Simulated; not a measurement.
# Atomic motion in the optical modes of EuF₂

EuF₂ in the cubic space group Fm3̄m. Drawn are two of the zone-centre modes. The arrows give direction and relative size of each atom's displacement. Modes computed with LDA+U by linear response (a plane-wave cutoff of 420 eV and 8 × 8 × 8 k-points), at the computed lattice constants.

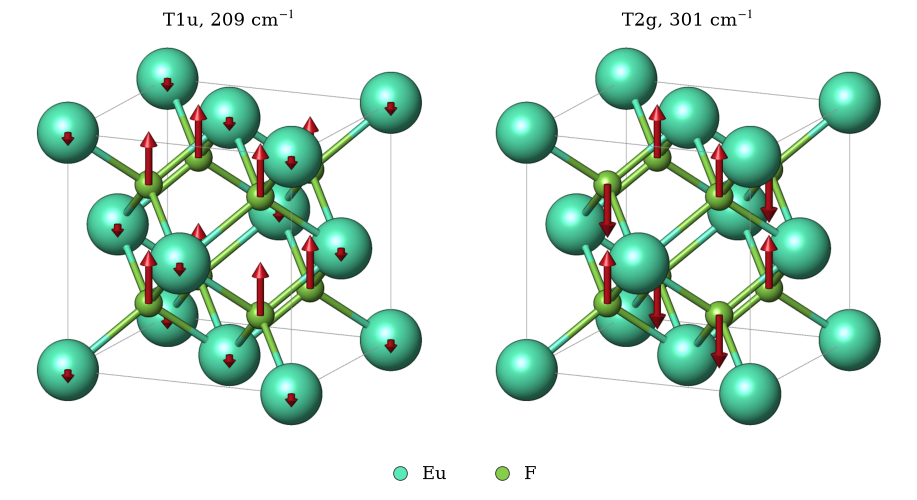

- The T1u mode at 209 cm⁻¹ is threefold, so the motion can also point elsewhere; in it F has 80 % of the kinetic energy.
- The T2g mode at 301 cm⁻¹ is threefold, so the motion can also point elsewhere; in it the Eu atom stays at rest and the F atoms move.

The run is spin-polarised and ferromagnetic; other magnetic orders weren't compared here.

The run (DFPT phonons, LDA+U, spin-polarised, EuF2, 3 atoms, k-mesh 8×8×8, cutoff 420 eV) took 17 s on 4 threads of Arm Neoverse V2, shared host.
